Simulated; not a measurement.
# SiC (F-43m):H_C, thermodynamic levels from a 54-atom cell

Aim: at which Fermi levels does H_C in SiC (F-43m) change its charge? The model is a cell of 54 host atoms with 1 C taken out and 1 H put in.

Calculated with an electronic-structure code; place-levels on r2SCAN runs: charge-transition levels and formation energies with image-charge correction and potential alignment at the atomic sites.

**What experiment says.**

For SiC, cubic 3C zincblende (literature value), “Insight into the structural, elastic and electronic properties of a new orthorhombic 6O-SiC polytype” (2020, pmc:7200658) quotes earlier work: band gap (indirect gap) 2.4 eV [literature value; measurement temperature and method not stated].

### Step 1. Starting point

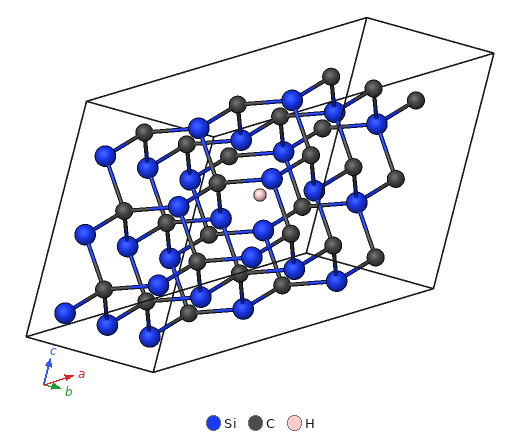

The cell as given, from a free direction (silicon blue, carbon dark grey, hydrogen pink).

The cell holds 54 atoms: 27 Si, 26 C and 1 H. Its edges and angles: a = 9.242 Å, b = 9.242 Å, c = 9.242 Å, α = 60.0°, β = 60.0°, γ = 60.0°. It derives from SiC (space group F-43m). Nearest the centre at fractional (0.417, 0.417, 0.417): H28 at 0.00 Å, Si45 at 1.89 Å, Si33 at 1.89 Å, Si29 at 1.89 Å, Si27 at 1.89 Å, C34 at 3.08 Å, C30 at 3.08 Å, C46 at 3.08 Å.

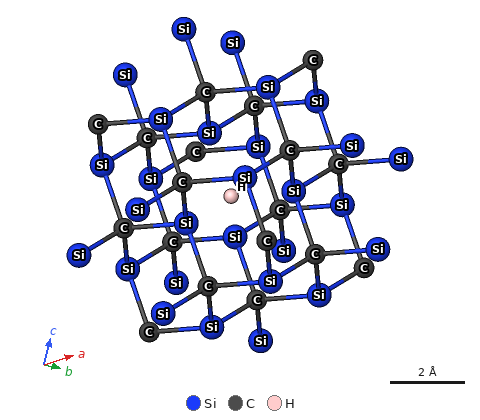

The atoms within 5 Å of the centre.

The host's dielectric constants go in as inputs: 7.01 for the electrons alone, 10.34 with the ions, computed on the host (DFPT, PBEsol, on the LDA cell), and a cell off the functional's own equilibrium shifts the ionic part.

The cell's shortest repeat is 9.2 Å.

### Step 2. What was run first

A transition level is the Fermi level at which two charge states cost the same, so each charge needs its own total energy, at its own relaxed structure.

Each atom starts 0.05 Å or so off its site in a random direction: a symmetric start keeps its symmetry, and would miss off-centre moves and Jahn–Teller distortions. Forces are taken on a 2×2×2 shifted mesh. The cell holds 1 electron more than the neutral one, with a uniform background that keeps it neutral on the whole.

The sampling was tested on the host first: at the k-points planned (1x1x1 shifted 0.25 0.25 0.25) its energy lies 0.119 eV an atom from the dense-mesh value, so the final energies take a denser sampling.

One of the inputs; charge, spin and start change from state to state.

qm1.relax/input.yaml

```yaml
crystal:
  lattice:
    - [0.0, 6.53484224, 6.53484224]
    - [6.53484224, 0.0, 6.53484224]
    - [6.53484224, 6.53484224, 0.0]
  atoms:
    - { symbol: Si, position: [0.0, 0.0, 0.0] }
    - { symbol: C, position: [0.08333333, 0.08333333, 0.08333333] }
[... 7 atom lines left out ...]
    - { symbol: C, position: [0.08333333, 0.41666667, 0.41666667] }
[... 1 atom line left out ...]
    - { symbol: C, position: [0.08333333, 0.41666667, 0.75] }
[... 3 atom lines left out ...]
    - { symbol: C, position: [0.08333333, 0.75, 0.41666667] }
[... 5 atom lines left out ...]
    - { symbol: C, position: [0.41666667, 0.08333333, 0.41666667] }
[... 1 atom line left out ...]
    - { symbol: C, position: [0.41666667, 0.08333333, 0.75] }
[... 1 atom line left out ...]
    - { symbol: C, position: [0.41666667, 0.41666667, 0.08333333] }
    - { symbol: Si, position: [0.33333333, 0.33333333, 0.33333333] }
    - { symbol: H, position: [0.41666667, 0.41666667, 0.41666667] }
    - { symbol: Si, position: [0.33333333, 0.33333333, 0.66666667] }
    - { symbol: C, position: [0.41666667, 0.41666667, 0.75] }
[... 1 atom line left out ...]
    - { symbol: C, position: [0.41666667, 0.75, 0.08333333] }
    - { symbol: Si, position: [0.33333333, 0.66666667, 0.33333333] }
    - { symbol: C, position: [0.41666667, 0.75, 0.41666667] }
    - { symbol: Si, position: [0.33333333, 0.66666667, 0.66666667] }
[... 4 atom lines left out ...]
    - { symbol: C, position: [0.75, 0.08333333, 0.41666667] }
[... 3 atom lines left out ...]
    - { symbol: C, position: [0.75, 0.41666667, 0.08333333] }
    - { symbol: Si, position: [0.66666667, 0.33333333, 0.33333333] }
    - { symbol: C, position: [0.75, 0.41666667, 0.41666667] }
    - { symbol: Si, position: [0.66666667, 0.33333333, 0.66666667] }
[... 3 atom lines left out ...]
    - { symbol: Si, position: [0.66666667, 0.66666667, 0.33333333] }
[... 2 atom lines left out ...]
    - { symbol: C, position: [0.75, 0.75, 0.75] }
  host:
    repeats: [3, 3, 3]
    atoms:
      - { symbol: Si, position: [0.0, 0.0, 0.0] }
      - { symbol: C, position: [0.25, 0.25, 0.25] }
total_charge: -1
basis:
  ecutwfc: 500
  xc_grid: 2
hamiltonian:
  xc: r2scan
kpoints:
  mp_grid: { grid: [2, 2, 2], shift: [0.5, 0.5, 0.5] }
scf:
  occupations: { method: fixed }
  max_iter: 80
output:
  forces: true
  charged_corrections:
    epsilon: 7.01
    static_epsilon: 10.34
    defect_position: [0.416667, 0.416667, 0.416667]
relax:
  f_tol: 0.02
  max_steps: 80
  random_displacement: { amplitude: 0.05, seed: 8309 }
checkpoint:
  write: "../qm1.relax.run"
  compress: false
  write_wavefunctions: true
  write_every: 100000
```

Launch:

```sh
$ dft run input.yaml --threads 4 --pin off --max-ram 7536MiB --backend cpu --events-out ev --progress --plain --runs-dir out
```

The run of this state that the levels use, under r2SCAN:

qm1.point/input.yaml

```yaml
crystal:
  checkpoint: "../qm1.relax.run"
  host: checkpoint
total_charge: -1
basis:
  ecutwfc: 500
  xc_grid: 2
hamiltonian:
  xc: r2scan
kpoints:
  mp_grid: { grid: [2, 2, 2], shift: [0.5, 0.5, 0.5] }
scf:
  occupations: { method: fixed }
  max_iter: 80
output:
  forces: true
  eigenvalues: true
  charged_corrections:
    epsilon: 7.01
    static_epsilon: 10.34
    defect_position: [0.416667, 0.416667, 0.416667]
  eigenstates: { localisation: true }
  populations: true
  band_densities: [{ bands: [v1, v1] }, { bands: [c1, c1] }]
  write_density: true
  write_potential: true
  volumetric_format: npy
  elf: true
checkpoint:
  read: "../qm1.relax.run"
  write: "../qm1.point.run"
  compress: false
  write_wavefunctions: false
  write_every: 100000
```

Relaxations under r2SCAN at a 2×2×2 shifted mesh; times on 4 threads of Arm Neoverse V1, shared host:

```csv
charge,moment (μB),occupations,outcome,steps,largest displacement against the far atoms (Å),time
−1,0,fixed,converged,16,0.97,5.1 min
0,1,fixed,converged,13,0.99,12 min
+1,0,fixed,converged,13,1.03,4.1 min
+2,1,fixed,timeout,16,-,13 min
+3,0,fixed,converged,11,0.28,3.4 min
+4,1,fixed,converged,15,0.28,13 min
−1,2,fixed,converged,14,1.07,12 min
```

Single points under r2SCAN at a 2×2×2 shifted mesh; times on 4 threads of Arm Neoverse V1, shared host:

```csv
charge,moment (μB),occupations,outcome,time
−1,0,fixed,converged,25 s
0,1,fixed,converged,52 s
+1,0,fixed,converged,25 s
+3,0,fixed,converged,22 s
+4,1,fixed,converged,51 s
−1,2,fixed,converged,52 s
```

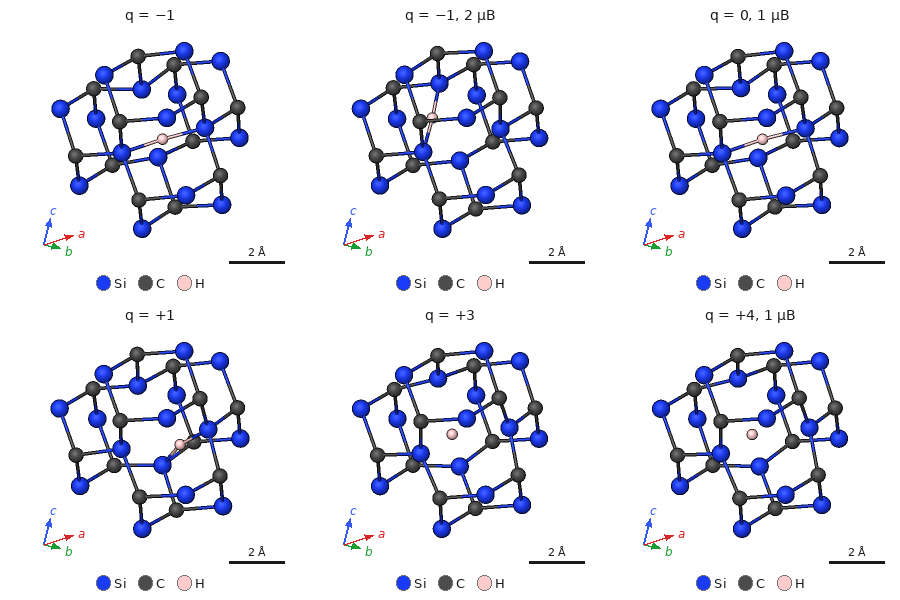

The structures near the centre after relaxation with r2SCAN, by charge.

Distances (Å) from H28 to the nearest atoms after relaxation with r2SCAN:

```csv
charge,moment (μB),1.,2.,3.,4.,5.,6.
−1,0,Si 1.60,Si 1.61,Si 2.48,Si 2.48,C 2.53,C 2.53
−1,2,Si 1.55,Si 1.58,C 2.46,C 2.47,C 2.49,C 2.49
0,1,Si 1.62,Si 1.62,C 2.53,C 2.53,C 2.53,C 2.53
+1,0,Si 1.63,Si 1.64,C 2.49,C 2.50,C 2.50,C 2.50
+3,0,Si 1.81,Si 2.25,Si 2.26,Si 2.26,C 2.88,C 2.88
+4,1,Si 1.79,Si 2.26,Si 2.26,Si 2.26,C 2.87,C 2.87
```

### Step 3. place-levels, r2SCAN

A charged cell interacts with its images and the background, and its potential has another zero than the host's. place-levels removes the first by a point-charge model, screened by the static dielectric constant since the ions have relaxed around the charge, and the second by comparing potentials at atoms far from the defect.

The host is a run of the defect-free crystal in the same cutoffs, grids and k-points, so that basis and sampling errors cancel in part in the differences. The host is run in a cell of 2 atoms on a matching mesh. Its band edges are searched through the zone by a band path, so the gap is smaller than, or equal to, that on the mesh. Chemical potentials are energies per atom of C (diamond) and H (H2 molecule), run with the same functional and cutoff. Carbon is taken as diamond, which semilocal functionals can put about 0.1 eV an atom over graphite.

levels.point.yaml

```yaml
host:
  run: host.point.run
states: [qm1.point.run, q0_M1.point.run, qp1.point.run, qp3.point.run, qp4_M1.point.run, qm1_M2.point.run]
geometry_from:
  qm1.point.run: qm1.relax.run
  q0_M1.point.run: q0_M1.relax.run
  qp1.point.run: qp1.relax.run
  qp3.point.run: qp3.relax.run
  qp4_M1.point.run: qp4_M1.relax.run
  qm1_M2.point.run: qm1_M2.relax.run
  host.point.run: host.relax.run
chemical_potentials:
  C:
    energy: -251.555749
    dataset: <sha256 of the dataset>
  H:
    energy: -15.945667
    dataset: "<sha256 of the dataset>"
epsilon: 7.01
static_epsilon: 10.34
vertical:
  - { from: qm1.point.run, to: qm1.point_neutral.run }
  - { from: qp1.point.run, to: qp1.point_neutral.run }
  - { from: qp3.point.run, to: qp3.point_neutral.run }
  - { from: qp4_M1.point.run, to: qp4_M1.point_neutral.run }
  - { from: qm1_M2.point.run, to: qm1_M2.point_neutral.run }
```

Launch:

```sh
$ dft place-levels levels.point.yaml -- --threads 4 --pin off --max-ram 7536MiB
```

Numbers of over 12 decimals in the logs are rounded to 6 here.

Output:

```text
[... repeated set-up lines and file paths are left out, and long positions are rounded to six places ...]
(+4/+3) 0.025 eV beneath the valence edge (-1.343 eV without the band-filling correction), in the valence band
(+3/+1) 0.429 eV above the valence edge, 1.283 eV under the conduction edge
(+1/0) 1.621 eV above the valence edge, 0.091 eV under the conduction edge
(0/-1) 1.972 eV above the valence edge (+2.325 eV without the band-filling correction), in the conduction band
formation energy of charge +4: +2.634 eV with the Fermi level at the valence edge
formation energy of charge +3: +2.609 eV with the Fermi level at the valence edge
formation energy of charge +1: +3.467 eV with the Fermi level at the valence edge
formation energy of charge 0: +5.088 eV with the Fermi level at the valence edge
formation energy of charge -1: +7.060 eV with the Fermi level at the valence edge
vertical -1 to 0: no energy, since no alignment is typed
  the change from vertical[0].from (qm1.point.run) to vertical[0].to (qm1.point_neutral.run): by its potential at epsilon 7.01 it stands at 0.414 0.397 0.395, with an rms radius of about 2.0 Å (1.5 1.0 1.0 Å across the planes of the cell's vectors); [...]
vertical +1 to 0: no energy, since no alignment is typed
  the change from vertical[1].from (qp1.point.run) to vertical[1].to (qp1.point_neutral.run): by its potential at epsilon 7.01 it stands at 0.427 0.427 0.375, with an rms radius of about 2.7 Å (1.8 1.8 1.0 Å across the planes of the cell's vectors); [...]
vertical +3 to 0: no energy, since no alignment is typed
  the change from vertical[2].from (qp3.point.run) to vertical[2].to (qp3.point_neutral.run): by its potential at epsilon 7.01 it stands at 0.388 0.386 0.386, with an rms radius of about 3.0 Å (1.8 1.8 1.7 Å across the planes of the cell's vectors); [...]
vertical +4 to 0: no energy, since no alignment is typed
  the change from vertical[3].from (qp4_M1.point.run) to vertical[3].to (qp4_M1.point_neutral.run): by its potential at epsilon 7.01 it stands at 0.387 0.388 0.385, with an rms radius of about 3.6 Å (2.1 2.1 2.0 Å across the planes of the cell's vectors); [...]
vertical -1 to 0: no energy, since no alignment is typed
  the change from vertical[4].from (qm1_M2.point.run) to vertical[4].to (qm1_M2.point_neutral.run): by its potential at epsilon 7.01 it stands at 0.419 0.418 0.390, with an rms radius of about 2.3 Å (1.5 1.5 0.7 Å across the planes of the cell's vectors); [...]
  edges by r2scan, gap 1.712 eV; the host is sampled to repeats of 18.48 Å
  the defect's cells are sampled to repeats of 18.48 Å, like sampling
  charge +4: -23863.9546 eV with its correction of +2.269 eV, at epsilon 10.34, aligned at sites: -0.4097 eV, mean over 19 atomic sites at or beyond 4.62 Å from the defect at [0.4167, 0.4167, 0.4167], with +0.000000 for the charge's moments and without [...]
  charge +3: -23855.9233 eV with its correction of +1.334 eV, at epsilon 10.34, aligned at sites: -0.2882 eV, mean over 19 atomic sites at or beyond 4.62 Å from the defect at [0.4167, 0.4167, 0.4167], with +0.000000 for the charge's moments and without [...]
  charge +1: -23836.3158 eV with its correction of +0.056 eV, at epsilon 10.34, aligned at sites: -0.1884 eV, mean over 19 atomic sites at or beyond 4.62 Å from the defect at [0.4167, 0.4167, 0.4167], with -0.000000 for the charge's moments and without [...]
  charge 0: +0.000 eV for its dipole among its images, +0.000 omitted
  charge -1: -23813.6201 eV with its correction of +0.347 eV, at epsilon 10.34, aligned at sites: -0.1027 eV, mean over 19 atomic sites at or beyond 4.62 Å from the defect at [0.4167, 0.4167, 0.4167], with +0.000000 for the charge's moments and without [...]
  charge -1: states[5] (qm1_M2.point.run) stands 0.131 eV higher, with a moment of 2.00 μB against 0.00
  of states[4] (qp4_M1.point.run): it parts from the run at its places by a charge that spreads by about 2.1 Å along one vector (1.3 Å or more is wide), by its potential at epsilon 7.01, taken for that of held ions (one typed too small widens it), where the [...]
  of states[3] (qp3.point.run): it parts from the run at its places by a charge that spreads by about 1.8 Å along one vector (1.3 Å or more is wide), by its potential at epsilon 7.01, taken for that of held ions (one typed too small widens it), where the cell [...]
  of states[2] (qp1.point.run): it parts from the run at its places by a charge that spreads by about 1.8 Å along one vector (1.3 Å or more is wide), by its potential at epsilon 7.01, taken for that of held ions (one typed too small widens it), where the cell [...]
  of states[1] (q0_M1.point.run): stability_check_not_made
  of states[0] (qm1.point.run): it parts from the run at its places by a charge that spreads by about 1.5 Å along one vector (1.3 Å or more is wide), by its potential at epsilon 7.01, taken for that of held ions (one typed too small widens it), where the cell [...]
  of states[5] (qm1_M2.point.run): it parts from the run at its places by a charge that spreads by about 1.5 Å along one vector (1.3 Å or more is wide), by its potential at epsilon 7.01, taken for that of held ions (one typed too small widens it), where the [...]
  of vertical[0].from (qm1.point.run): it parts from the run at its places by a charge that spreads by about 1.5 Å along one vector (1.3 Å or more is wide), by its potential at epsilon 7.01, taken for that of held ions (one typed too small widens it), where [...]
  of vertical[0].to (qm1.point_neutral.run): stability_check_not_made
  of vertical[1].from (qp1.point.run): it parts from the run at its places by a charge that spreads by about 1.8 Å along one vector (1.3 Å or more is wide), by its potential at epsilon 7.01, taken for that of held ions (one typed too small widens it), where [...]
  of vertical[1].to (qp1.point_neutral.run): band_overlap_at_count; stability_check_not_made
  of vertical[2].from (qp3.point.run): it parts from the run at its places by a charge that spreads by about 1.8 Å along one vector (1.3 Å or more is wide), by its potential at epsilon 7.01, taken for that of held ions (one typed too small widens it), where [...]
  of vertical[2].to (qp3.point_neutral.run): stability_check_not_made
  of vertical[3].from (qp4_M1.point.run): band_overlap_at_count; stability_check_not_made; of the run under geometry_from: band_overlap_at_count; [...]
  of vertical[3].to (qp4_M1.point_neutral.run): stability_check_not_made
  of vertical[4].from (qm1_M2.point.run): its moments are held at its close (magnetization.spin_locking), by a field of 0.020 eV a Bohr magneton, and its energy and levels are of the state that this holds: a run that lets them go can end lower; [...]
  of vertical[4].to (qm1_M2.point_neutral.run): stability_check_not_made
```

Run time: 0.71 s. Hardware: 4 threads of Arm Neoverse V1, shared host.

Under r2SCAN the gap is 1.71 eV, (+4/+3) -0.02 (outside the gap) (with band filling), (+3/+1) 0.43, (+1/0) 1.62, (0/−1) 1.97 (outside the gap) (with band filling) eV.

Levels between the charges placed, in eV above the valence top:

```csv
,gap (eV),(+4/+3),(+3/+1),(+1/0),(0/−1)
r2SCAN,1.71,-0.02,0.43,1.62,1.97
```

Corrections by state:

```csv
charge,moment (μB),image terms and alignment (eV),band filling (eV),ε used,"over the lowest of its charge, as the program ranks them, band filling apart (eV)"
+4,1.0,2.269,-1.319,10.34,0.000
+3,0.0,1.334,-,10.34,0.000
+1,0.0,0.056,-,10.34,0.000
0,1.0,0.000,-,-,0.000
−1,0.0,0.347,-0.353,10.34,0.000
−1,2.0,0.346,-,10.34,0.131
```

The charged structures listed were also run neutral, and place-levels reads from each pair, by the potential or the spins, how wide the charge is by which they differ; that can be the carrier of either run.

```csv
charge,rms radius (Å),spread where it is widest against the cell (Å),wide from (Å),reading
+4,3.6,2.08,1.31,wide
+3,3.0,1.78,1.31,wide
+1,2.7,1.80,1.31,wide
−1,2.0,1.50,1.31,wide
```

The neutral runs of these pairs need not share the spin of the lowest neutral state, and very wide values only mean spread over the cell.

From the program's caveats on the states, each cut to its opening words:

- charge +4 (1 μB): it parts from the run at its places by a charge that spreads by about 2.1 Å along one vector (1.3 Å or more is wide), by its potential at epsilon 7.01, taken [...]
- charge +4 (1 μB): a band-filling correction moves a carrier to the host's band edge, which changes its energy by -1.319 eV
- charge +4 (1 μB): its alignment with the host at atomic sites is doubtful: the mean over the far sites moves by -0.2825 eV from their farther parts to their nearer, more than [...]
- charge +4 (1 μB), −1 (2 μB): filled levels lie above empty ones at the fixed electron count
- charge +4 (1 μB), 0 (1 μB), −1 (2 μB): flagged: stability check not made
- charge +3, +1: it parts from the run at its places by a charge that spreads by about 1.8 Å along one vector (1.3 Å or more is wide), by its potential at epsilon 7.01, taken [...]
- charge +3: its alignment with the host at atomic sites is doubtful: the mean over the far sites moves by -0.3889 eV from their farther parts to their nearer, more than [...]
- charge +1: its alignment with the host at atomic sites is doubtful: the mean over the far sites moves by -0.1279 eV from their farther parts to their nearer, more than [...]
- charge −1, −1 (2 μB): it parts from the run at its places by a charge that spreads by about 1.5 Å along one vector (1.3 Å or more is wide), by its potential at epsilon 7.01, taken [...]
- charge −1: a band-filling correction moves a carrier to the host's band edge, which changes its energy by -0.353 eV
- charge −1: its alignment with the host at atomic sites is doubtful: the mean over the far sites moves by +0.0799 eV from their farther parts to their nearer, more than [...]
- charge −1 (2 μB): its alignment with the host at atomic sites is doubtful: the mean over the far sites moves by +0.0923 eV from their farther parts to their nearer, more than [...]
- charge −1 (2 μB): its moments are held at its close (magnetization.spin_locking), by a field of 0.020 eV a Bohr magneton, and its energy and levels are of the state that this [...]

The host's formation energy from the elements is -0.356 eV per atom; it sets how far the chemical potentials can move.

Limit set by the element alone; other compounds of these elements are not counted. Chemical potentials from the elements' reference states: C 0.00 eV, Si -0.71 eV, H 0.00 eV. Formation energy by charge state (C-rich; gap 1.71 eV):

```csv
charge,at valence top (eV),at conduction bottom (eV),correction included (eV)
+4,2.63,9.48,0.95
+3,2.61,7.75,1.33
+1,3.47,5.18,0.06
0,5.09,5.09,0.00
−1,7.06,5.35,-0.01
```

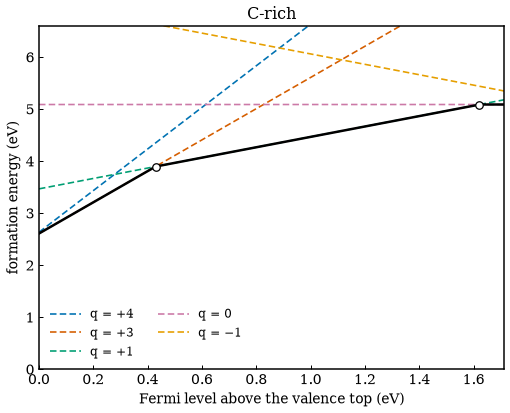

Formation energy against Fermi level; the thick line follows the lowest charge state and circles mark the transition levels.

[end of part 1 of 2]

[Logs are printed without paths, hosts, clocks, repeated set-up lines and the standing remarks that a program may print on its own settings, such as how far it seeks lower states.]

[Hosts, paths, dates, database ids (printed as entryN), source tags and the programs' standing remarks are cut or masked in the printed files.]

[Where a table of states has a column of steps, it counts the stored structures, which are thinned; the runs took as many ionic steps or more.]

[A defect's name tells the site on which it was built; relaxed atoms can leave that site.]

[For some hosts the program warned that the k-mesh of the response run may be too coarse for force constants and the static dielectric constant; such warnings are not shown here.]
